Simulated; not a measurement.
**FeGe (P6/mmm): electronic structure**

Aim: bands, density of states, charges and moments of FeGe (P6/mmm) at its relaxed cell.

Computed with an electronic-structure code (DFT PBE, scalar-relativistic, plane waves, PAW, unless a step's input says otherwise).

These runs use a low cutoff (300 eV) and a coarse mesh on purpose, to show what cheap settings give: their numbers aren't properties of the material.

**The experiment to reproduce.**

From “Discovery of charge density wave in a correlated kagome lattice antiferromagnet”, 2022, arxiv:2203.11467, for a bulk crystal of FeGe at 150 K: lattice constant a 4.98493 ± 0.00011 Å.

From “Annealing-induced long-range charge density wave order in magnetic kagome FeGe: fluctuations and disordered structure”, 2023, arxiv:2308.09034, for a bulk crystal of FeGe at 150 K: lattice constant c 4.0493 ± 0.0002 Å.

How close the calculation comes is told below.

### 1 Starting point

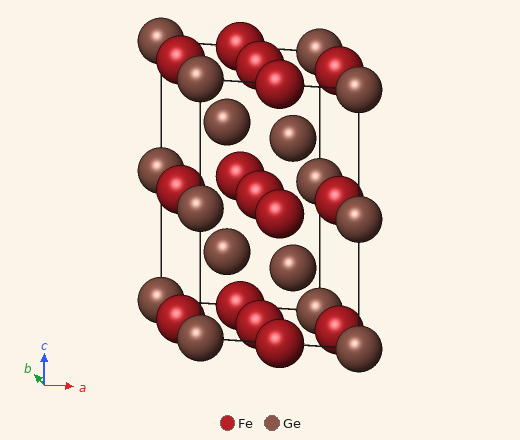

The starting structure, seen slightly off an axis (iron red, germanium brown). Atoms on the faces are drawn again on the opposite ones.

As a file:

```cif
data_structure
_symmetry_space_group_name_H-M 'P6/mmm'
_symmetry_Int_Tables_number 191
_cell_length_a 5.0009
_cell_length_b 5.0009
_cell_length_c 4.0368
_cell_angle_alpha 90.000
_cell_angle_beta 90.000
_cell_angle_gamma 120.000
_cell_volume 87.43
loop_
_atom_site_label
_atom_site_type_symbol
_atom_site_symmetry_multiplicity
_atom_site_Wyckoff_symbol
_atom_site_fract_x
_atom_site_fract_y
_atom_site_fract_z
_atom_site_occupancy
Fe1 Fe 3 f 0.50000 0.00000 0.00000 1
Ge1 Ge 1 a 0.00000 0.00000 0.00000 1
Ge2 Ge 2 d 0.33333 0.66667 0.50000 1
```

Starting moments: Fe 1.55, -1.55 μB.

### 2 Bands and density of states at the final cell

Contents of input.yaml:

```yaml
crystal:
  lattice:
    - [5.0008568574, 0.0, 0.0]
    - [-2.5004284287, 4.3308690792, 0.0]
    - [0.0, 0.0, 8.073611091]
  atoms:
    - { symbol: Fe, position: [0.5, 0.0, 0.0], spin: 1.55 }
    - { symbol: Fe, position: [0.5, 0.5, 0.0], spin: 1.55 }
    - { symbol: Fe, position: [0.0, 0.5, 0.0], spin: 1.55 }
    - { symbol: Ge, position: [0.0, 0.0, 0.0] }
    - { symbol: Ge, position: [0.3333333333, 0.6666666667, 0.250000009] }
    - { symbol: Ge, position: [0.6666666667, 0.3333333333, 0.250000009] }
    - { symbol: Fe, position: [0.5, 0.0, 0.5], spin: -1.55 }
    - { symbol: Fe, position: [0.5, 0.5, 0.5], spin: -1.55 }
    - { symbol: Fe, position: [0.0, 0.5, 0.5], spin: -1.55 }
    - { symbol: Ge, position: [0.0, 0.0, 0.5] }
    - { symbol: Ge, position: [0.3333333333, 0.6666666667, 0.749999991] }
    - { symbol: Ge, position: [0.6666666667, 0.3333333333, 0.749999991] }
basis:
  ecutwfc: 300
  ecutrho_ratio: 4
kpoints:
  mp_grid: { grid: [4, 4, 2] }
  band_path:
    path:
      - [[0.0, 0.0, 0.0], [0.5, 0.0, 0.0], [0.33333333, 0.33333333, 0.0], [0.0, 0.0, 0.0], [0.0, 0.0, 1.0], [0.5, 0.0, 1.0], [0.33333333, 0.33333333, 1.0], [0.0, 0.0, 1.0]]
      - [[0.5, 0.0, 1.0], [0.5, 0.0, 0.0]]
      - [[0.33333333, 0.33333333, 1.0], [0.33333333, 0.33333333, 0.0]]
    npoints: 10
hamiltonian:
  xc: pbe
scf:
  occupations: { method: gaussian, width: 0.05 }
  lower_state_search: "off"
  n_extra_bands: 51
output:
  forces: true
  stress: true
  eigenvalues: true
  populations: true
  dos: { projected: true, de: 0.02, nscf_kmesh: { grid: [6, 6, 3] } }
  bader: false
magnetization:
  spin_polarized: true
checkpoint:
  read: start.run
  write: ck
  compress: false
  write_wavefunctions: false
  write_every: 100000
```

start.run is the folder with the converged state of an earlier run on this cell.

Launch:

```console
dft run input.yaml --threads 2 --pin off --max-ram 5120MiB --backend cpu --events-out ev --progress --plain --runs-dir out
```

Log:

```text
Warning: basis.ecutwfc = 300 eV is below the records' recommended 420 eV, and the density's cutoff is lower with it unless basis.ecutrho_ratio is high enough to keep the records' density cutoff: compare with a run at a higher cutoff
Warning: basis.ecutrho_ratio = 4 (ecutrho = 1200 eV) is below the records' recommended 1680 eV
Warning: checkpoint.read: spin seed differs: saved f1069e60163a…, current 2ab0b2c5033e…; the loaded state replaces the seed-built initial guess (but the starting_ns of a DFT+U solve that opens without the state's occupation matrices), so the run may converge into the producing seed's basin, or, where the symmetry group that follows from this deck's starting moments and starting_ns does not hold the saved magnetisation, lose that magnetisation at its first build. Where atoms have moved since the state was saved, this difference can also decide whether moments are moved with them. A self-consistent run of this deck without the state starts from its starting moments and, under a DFT+U term, its starting_ns
Warning: RAYON_NUM_THREADS=2 ignored (pool sized by the plan → 2); use --threads N
scf.n_extra_bands = 51 over 90 filled bands (N_el = 180.0): the run solves 141 bands
Engine: dft, x86_64-unknown-linux-gnu
Pseudopotentials: kind: paw
Pseudopotential: Fe, paw, valence charge 16, recommended cutoff 420 eV (normal), Fe.paw
Pseudopotential: Ge, paw, valence charge 14, recommended cutoff 420 eV (normal), Ge.paw
Functional definition: PBE
  parameter kappa = 0.804
  parameter beta = 0.06672455060314922
  exchange = pbe_x(kappa = kappa, mu = beta*pi^2/3)
  correlation = pbe_c(beta = beta)
Crystal: 12 atoms, lattice volume = 174.859 Å³
Basis set: ecut = 300 eV, 2045 PW (Γ), exchange–correlation on 60×60×96 points (8 copies of the dense FFT grid, shifted against one another)
Bands: 141, of which v1, the nominal top of the filled ones, is band 90 counted from 1 (89 counted from 0)
Symmetry: 24 space group operations
Space group: P6/mmm (ITA 191), of the structure as read, at distance tolerance 5.6e-5 Å
Magnetic group: BNS 191.242 (UNI 1472), of the structure as read, at distance tolerance 5.6e-5 Å
k-points: 8 of 32
Non-local potential: Fe, projectors of the file, l = 0: 3, l = 1: 2, l = 2: 3, l = 3: 1
Non-local potential: Ge, projectors of the file, l = 0: 2, l = 1: 2, l = 2: 3, l = 3: 1
PAW form: soft (Blöchl's): semilocal exchange-correlation on the pseudo side does not see the compensation charge
PAW one-centre angular grid: Fe, 590 points (default); XC on 64 Gauss nodes
PAW one-centre angular grid: Ge, 590 points (default); XC on 64 Gauss nodes
Initial density: read from a saved state, or passed on in memory by an earlier SCF of this step, an earlier step, the calling program or the single point that the run made first
Stability of the state it starts from, as read at its close in the collinear treatment: not read negative (Ritz values of 1 − χ₀K, real part plus size of imaginary part, from 0.43 to 0.51, by its mixing steps under the symmetry group of the SCF that read it); its run was given moments
Starting moments: Σ|m| = 9.3 μB on 6 of 12 sites; this step starts from the density that it was given
Initial wavefunctions: pseudopotential atomic-orbital guess
Functional: x = pbe(κ = 0.804, μ = 0.2195149727645171), c = pbe(β = 0.06672455060314922)
the translation (0, 0, 0.5) carries every atom to within crystal.symmetry.tolerance of an atom of its element with the starting moment reversed, but both spin channels are solved: the run starts from a saved state that isn't shown to keep it, or this solve from the single point that its walk made first
iter 1 solved again at ethr=1.09e-8 eV; its pass at ethr=3.10e-3 eV (dr2=1.97e-5 eV) is discarded
SCF iter   1: F=—  HF=-52650.994088 eV  |F-HF|=—  |Δ(HF+E_count)|=         —  Δρ=1.08e-7 (↑1.08e-7 ↓7.46e-8)  dr2=4.40e-11  dr2_m=9.98e-13  M=0.000 μB ∫|m|=9.361 μB  β_m=0.30  ethr=1.09e-8  ⟨swp⟩=6.2  Hψ=16200  notcnv=0  defer=2
eigensolver tolerance schedule: the retry pair's looser diagonalisation over-reported the residual by 447172.55 of it (diagonalisation noise at an unbounded share of the residual, at the tolerance the schedule requests for it); recorded, not acted on — ethr = c·dr2/N_el stays at c = 1.0e-1
preconditioner: auto → Kerker (q_TF=auto, 2.742 Å⁻¹)  [metal: Δε(μ)=0.043 eV  Ē_g=21.806 eV  σ=0.050 eV  W_gap=0.45  n_scr=54 (ndim 8)  ℏωp=32.3 eV  f_vac=0.033  D(μ)=12.09/eV (n_scr^D=134)]
spin=Collinear: Kerker preconditioning applied to the charge; magnetization (m = ρ↑ − ρ↓) channel mixes plain (no charge-response kernel on spin).
SCF iter   2: F=-52650.994084 eV  HF=-52650.994084 eV  |F-HF|=5.09e-11  |Δ(HF+E_count)|=   4.71e-6  Δρ=9.12e-8 (↑9.12e-8 ↓6.27e-8)  dr2=5.41e-11  dr2_m=2.09e-12  M=-0.000 μB ∫|m|=9.361 μB  ethr=1.00e-12  ⟨swp⟩=8.9  Hψ=8290  notcnv=0
SCF 1 converged in 2 iterations: F = -52650.994084 eV  dr2 = 5.41e-11
NSCF: frozen V_eff on 93 k-points
the translation (0, 0, 0.5) carries every atom to within crystal.symmetry.tolerance of an atom of its element with the starting moment reversed, but both spin channels are solved: the SCF whose density it solves on was not solved under it
NSCF: frozen V_eff on 14 k-points
the translation (0, 0, 0.5) carries every atom to within crystal.symmetry.tolerance of an atom of its element with the starting moment reversed, but both spin channels are solved: the SCF whose density it solves on was not solved under it
SCF converged after 2 iterations
Magnetization: -0.0000 μB (90.0000 up, 90.0000 down)
Absolute magnetization: 9.3711 μB (∫|ρ↑−ρ↓|, with the PAW one-centre terms)
Spin contamination: 3.6830 ħ² per cell (⟨S²⟩ above its minimum at these occupations)
Per-site moments (μB) at R_I (Å): [(1.4121119363069465, 1.023631652592922), (1.4121119363069476, 1.0236316525929223), (1.4121119363069465, 1.023631652592922), (-0.08667421373746427, 1.0314267268389865), (1.4368616799852474e-9, 1.0236316038341935), (1.4368617818203828e-9, 1.0236316038341935), (-1.412112214611994, 1.0236316038341935), (-1.4121122146119933, 1.0236316038341935), (-1.4121122146119935, 1.0236316038341935), (0.08667416504847036, 1.0314267268389865), (1.4368618708762767e-9, 1.0236316038341937), (1.436861985263094e-9, 1.0236316038341937)]
Free energy (F): -52650.994084 eV
Harris-Foulkes:  -52650.994084 eV  (|F-HF|=5.09e-11)
Internal energy: -52650.978966 eV  (E = F + TS)
E sigma→0 (E₀):  -52650.986525 eV
Entropy (-TS):   -0.015117 eV (-1.260 meV/atom)
Fermi energy:    14.704856 eV
--- Per-component energies (eV) ---
  E_band       = -2096.580928
  E_kinetic    = 2795.914588
  E_local      = -28538.501443  (includes V_loc(G=0)·N_el)
  E_nonlocal   = 3887.770580
  E_hartree    = 12431.168668
  E_xc         = -1164.412695
  E_vxc        = -1303.940249  (∫ρ·V_xc dr)
  E_paw        = -20378.714719  (= ΣΔE_a)
  E_vpaw       = -3800.137463  (= ΣTr[D̂ρ^β])
  E_aug_tail   = -0.024686  (compensation charges beyond the density's cutoff)
  E_ewald      = -21684.179260
  E_smearing   = -0.015117  (= −TS)
  E_closure    = 0.000000  (closes the sum)
  Σ components = -52650.994084   (vs F -52650.994084, Δ=0.00e0)
--- Forces (eV/Å), atoms counted from 1 ---
  atom   1  Fe     0.00000000     0.00000000     0.00000000
  atom   2  Fe     0.00000000    -0.00000000     0.00000000
  atom   3  Fe     0.00000000     0.00000000     0.00000000
  atom   4  Ge     0.00000000    -0.00000000     0.00000000
  atom   5  Ge     0.00000000    -0.00000000    -0.00000226
  atom   6  Ge     0.00000000     0.00000000    -0.00000226
  atom   7  Fe     0.00000000     0.00000000     0.00000000
  atom   8  Fe     0.00000000    -0.00000000     0.00000000
  atom   9  Fe     0.00000000     0.00000000     0.00000000
  atom  10  Ge     0.00000000    -0.00000000     0.00000000
  atom  11  Ge     0.00000000    -0.00000000     0.00000226
  atom  12  Ge     0.00000000     0.00000000     0.00000226
  max |Σ_I F_I| component: 5.55e-17 eV/Å
--- Stress (GPa, compression-positive) ---
        0.042213       0.000000       0.000000
        0.000000       0.042213       0.000000
        0.000000       0.000000      -0.032510
  P = ⅓ Tr σ = 0.0173 GPa (0.173 kbar)
--- Band table (eV; the first three rows and the last of 16) ---
  k-point 0 ↑: bands = ["-73.3220", "-73.2795", "-73.2795", "-71.7073", "-71.6625", "-71.6625", "-39.5741", "-39.4775", "-39.4775", "-39.3277", "-39.2755", "-39.2627", "-39.2627", "-39.2366", "-39.2366", "-37.9976", "-37.8833", "-37.8833", "-37.7411", "-37.7183", "-37.6991", "-37.6991", "-37.6605", "-37.6605", "-10.6146", "-10.5945", "-10.5455", "-10.5455", "-10.5223", "-10.5223", "-10.4151", "-10.4151", "-10.3971", "-10.3971", "-10.3531", "-10.3531", "-10.3519", "-10.3519", "-10.3169", "-10.3169", "-10.3138", "-10.3138", "-10.2911", "-10.2911", "-10.2794", "-10.2794", "-10.2703", "-10.2578", "-10.2578", "-10.2559", "-10.2543", "-10.2543", "-10.2226", "-10.2221", "2.1415", "3.8909", "4.5042", "6.1623", "7.2341", "7.9742", "8.6962", "9.9946", "9.9946", "10.2453", "10.6255", "11.3239", "11.3239", "11.3842", "11.3842", "11.5678", "11.5683", "11.5683", "12.1122", "12.1122", "12.1167", "12.1167", "12.3144", "12.4707", "12.7704", "12.7704", "12.7843", "12.7843", "13.1362", "13.1362", "13.3640", "13.4714", "13.4714", "13.6545", "13.6545", "14.0791", "14.7919", "14.8729", "14.9296", "14.9296", "14.9612", "15.0180", "15.0180", "15.3499", "15.9088", "16.1936", "16.4710", "16.4710", "17.3654", "17.8998", "17.8998", "18.2043", "18.9028", "18.9028", "19.9521", "19.9521", "20.2047", "21.2713", "21.8046", "21.8046", "23.3431", "24.7586", "24.7656", "24.7656", "25.0678", "25.0678", "26.8647", "26.9551", "26.9551", "27.0420", "27.0420", "27.2239", "27.2239", "27.8214", "29.5796", "30.0253", "30.0253", "30.2331", "30.3251", "30.9085", "30.9085", "31.3848", "31.7680", "31.7680", "31.9377", "32.2055", "32.7269"]
[... 3 lines left out ...]
--- Löwdin populations: 12 sites ---
  site symbol       q [e]    m [muB]
     0     Fe     15.6229     1.4421
     1     Fe     15.6229     1.4421
     2     Fe     15.6229     1.4421
     3     Ge     14.2174    -0.2177
     4     Ge     14.2340     0.0000
     5     Ge     14.2340     0.0000
     6     Fe     15.6229    -1.4421
     7     Fe     15.6229    -1.4421
     8     Fe     15.6229    -1.4421
     9     Ge     14.2174     0.2177
    10     Ge     14.2340     0.0000
    11     Ge     14.2340     0.0000
  spilling = 0.004956 (of n_electrons = 180.000000)
```

Run time: 64 s. Hardware: 2 threads of AMD EPYC 7R43 (Zen 3), shared host; peak memory 1.5 GiB.

In short: volume 14.572 Å³/atom, pressure 0.02 GPa, metallic, moments in the atoms' spheres Fe 1.41, -1.41; Ge -0.09, 0.09 μB.

Levels next to the Fermi level at the named points, in eV from the Fermi level:

```
point             filled           empty
  Γ ↑  -1.05 -1.05 -0.63  0.09 0.17 0.23
  M ↑  -1.03 -0.76 -0.31  0.03 0.15 0.31
  K ↑  -0.46 -0.46 -0.18  0.69 1.06 1.06
  A ↑  -1.05 -1.05 -0.63  0.09 0.17 0.23
  L ↑  -1.03 -0.76 -0.31  0.03 0.15 0.31
  H ↑  -0.46 -0.46 -0.18  0.69 1.06 1.06
  Γ ↓  -1.05 -1.05 -0.63  0.09 0.17 0.23
  M ↓  -1.03 -0.76 -0.31  0.03 0.15 0.31
  K ↓  -0.46 -0.46 -0.18  0.69 1.06 1.06
  A ↓  -1.05 -1.05 -0.63  0.09 0.17 0.23
  L ↓  -1.03 -0.76 -0.31  0.03 0.15 0.31
  H ↓  -0.46 -0.46 -0.18  0.69 1.06 1.06
```

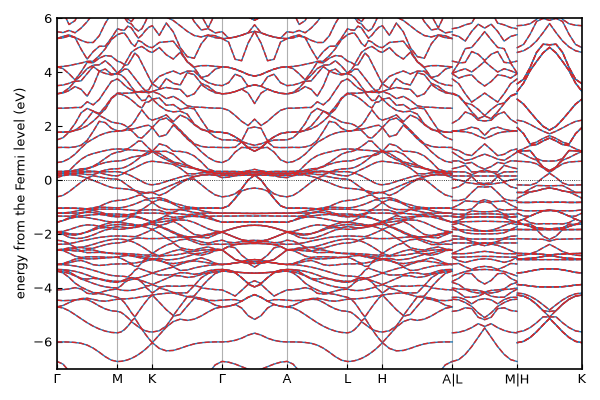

Bands along the path; spin up solid blue, spin down dashed red. Levels are joined in order of energy over 10 intervals a leg, so crossings can look like kinks. Deeper bands lie below the window.

The density of states, summed over windows 1 eV wide (Fermi level at zero):

```
from  to    up  down  Fe 3d  Ge 4p
  -7  -6  0.36  0.36   0.10   0.38
  -6  -5  1.72  1.72   0.80   2.00
  -5  -4  3.86  3.86   3.42   3.36
  -4  -3  4.83  4.83   5.84   3.27
  -3  -2  7.65  7.65  11.48   3.28
  -2  -1  7.90  7.90  13.91   1.32
  -1   0  3.58  3.58   5.81   0.97
   0   1  6.20  6.20   9.61   2.11
   1   2  3.59  3.59   3.65   2.54
   2   3  2.54  2.54   1.45   2.66
   3   4  2.16  2.16   0.83   2.51
   4   5  3.14  3.14   0.82   3.99
   5   6  1.79  1.79   0.27   1.46
```

Below -7 eV the file holds 8.1 more states, down to its end at -10 eV.

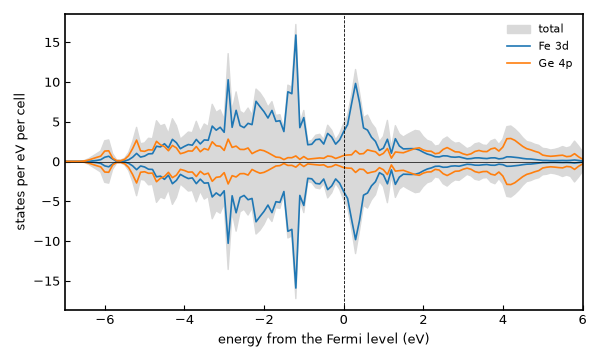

Total and projected density of states, spin up above the axis and spin down below, in bins of 0.1 eV; the range shown is -7 to 6 eV.

The projection uses the shells of the potentials' files: it has no valence p orbitals on Fe, so such weight is missing from the shares.

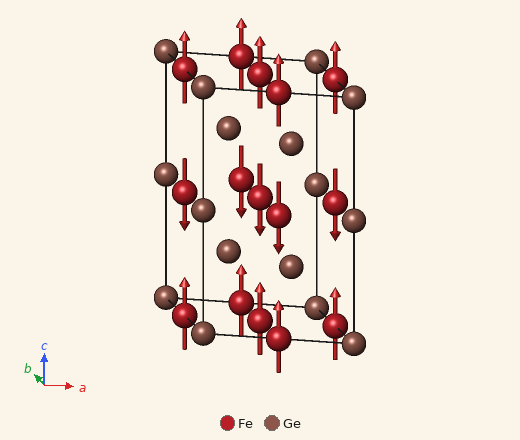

Spin moments on the atoms; the longest arrow is 1.41 μB, and the direction is arbitrary without spin–orbit coupling.

### 3 What came out

| quantity | value |
| --- | --- |
| pressure | 0.02 GPa |
| gap | none (metal) |
| states at the Fermi level | 9.6 per eV per cell |
| spin moments in spheres | Fe 1.41, -1.41; Ge -0.09, 0.09 μB |

What this shows: Only this one magnetic order is considered here. Bands cross the Fermi level, so it is a metal at this level; the largest share of the states at the Fermi level is Fe 3d (83 % of the projected weight). A measured lattice constant a of FeGe is 4.98493 Å (150 K; “Discovery of charge density wave in a correlated kagome lattice antiferromagnet”, 2022, arxiv:2203.11467); the calculated 5.001 Å misses it by +0.3 %. 4 values of this kind are on record (4.9827 to 4.995 Å); this one was drawn at random among those near their median, those with a stated uncertainty first. The calculation is for 0 K without zero-point motion. Against the measured lattice constant c of FeGe, 4.0493 Å (150 K; “Annealing-induced long-range charge density wave order in magnetic kagome FeGe: fluctuations and disordered structure”, 2023, arxiv:2308.09034), the calculated 4.037 Å is off by -0.3 %. 3 values of this kind are on record (4.04911 to 4.053 Å); this one was drawn at random among those near their median, those with a stated uncertainty first. 1 more, off the median of the measured values, is set aside.

These runs use a low cutoff (300 eV) and a coarse mesh on purpose, to show what cheap settings give: their numbers aren't properties of the material.
